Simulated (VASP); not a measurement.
# AlNi: density of states

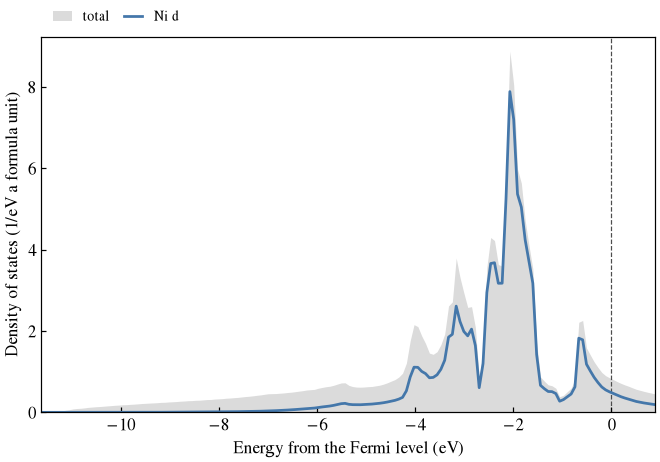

AlNi in the cubic space group Pm3̄m, a = 2.864 Å. Calculated in VASP with the PBEsol functional (a plane-wave cutoff of 450 eV and 16 × 16 × 16 k-points). The cell was relaxed with PBEsol. Zero is the Fermi level.

At the Fermi level there are 0.83 states per eV and formula unit; within 0.3 eV of it the states are mostly Ni d (about 60 %). The filled states reach without a break from zero down to about −11.1 eV and hold 13 electrons a formula unit; taken together they are mostly Ni d (about 65 %). The curves by orbital and the shares of the total count only what lies inside spheres round the atoms; the rest lies between them.

Measured cost: 39 s on 2 MPI ranks of Intel Xeon 6975P-C (Granite Rapids), shared host (VASP, SCF and DOS, PBEsol, spin-polarised, AlNi, 2 atoms, k-mesh 16×16×16, cutoff 450 eV).
